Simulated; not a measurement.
## Si2W (I4/mmm): free strain along b against strain, fitted and tested on a withheld row

System: Si2W (I4/mmm), 2 Si and 1 W in the cell. From the study “Si2W (I4/mmm): modes against uniaxial strain along c”.

Method: DFT PBEsol, scalar-relativistic, plane waves, PAW; PAW set soft_1. Settings shared by all rows: cutoff 420 eV. Spin-orbit coupling is left out, which can matter for the heavy elements here. The PAW files were made for PBE; the program adapts parts of them to the functional of the run, but their partial waves stay those of PBE, an approximation that was not tested in this session. Only the zone centre was solved, so an instability at another wavevector cannot show here.

Stress is positive in compression; energies are extrapolated to zero smearing, and E0 is that at rest; the edges not held and the atoms are relaxed in each cell; all runs use 20×20×20 k points and Methfessel-Paxton smearing of 0.2 eV.

Computed values, one withheld:

| strain (%) | free strain along b (%) |
| --- | --- |
| -4 | ? |
| -3 | 0.540 |
| -2 | 0.357 |
| -1 | 0.177 |
| 0 | 0.000 |
| 1 | -0.174 |
| 2 | -0.347 |
| 3 | -0.520 |
| 4 | -0.693 |

What free strain along b should the row at strain = -4 % hold? Fit a suitable law to the other rows.

**Law.** A free edge answers a strain in proportion at first, so a cubic holds the ratio and its change. In symbols, y = c0 + c1 x + c2 x² + c3 x³, both in %, with free strain along b in %.

**Fit.** Least squares on 8 rows gives c0 = 3.8745e-4, c1 = -0.17541, c2 = 0.0010812 and c3 = -1.4141e-4.

| strain (%) | computed | fit | computed − fit |
| --- | --- | --- | --- |
| -3 | 0.540 | 0.5402 | -0.0002 |
| -2 | 0.357 | 0.3567 | 0.0003 |
| -1 | 0.177 | 0.1770 | 0.0000 |
| 0 | 0.000 | 0.0004 | -0.0004 |
| 1 | -0.174 | -0.1741 | 0.0001 |
| 2 | -0.347 | -0.3472 | 0.0002 |
| 3 | -0.520 | -0.5199 | -0.0001 |
| 4 | -0.693 | -0.6930 | 0.0000 |

At zero strain the ratio is −c1 = 0.175, the Poisson ratio for this pair of directions.

**Prediction.** At strain = -4 % the law predicts 0.7284 %. The computed value is 0.726 %, 0.0024 below the prediction (0.3 % of it). The row lies beyond the fitted rows, so this is an extrapolation. The miss is 11 times the rms residual of the fit, 0.0002.

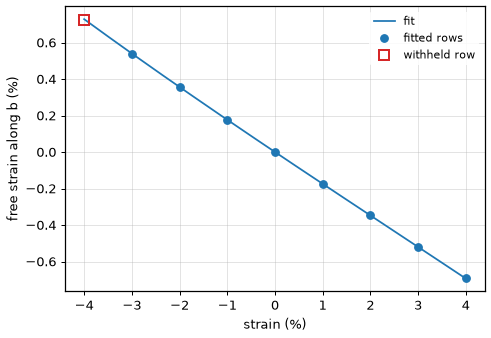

The rows, the fitted law and the withheld row.

Wall times in the study that this comes from, which may hold more runs than are used here (PBEsol, Si2W, 3 atoms, cutoff 420 eV), all on 4 threads of Arm Neoverse V1, shared host:

| run | k-mesh | runs | wall time |
| --- | --- | --- | --- |
| cell relaxation | 18×18×18 | 1 | 23 s |
| cell relaxation | 20×20×20 | 9 | 25 to 34 s each |
| DFPT phonons | 20×20×20 | 9 | 91 s to 1.8 min each |

[Hosts, paths, dates, database ids (printed as entryN), source tags and the programs' standing remarks are cut or masked in the printed files.]
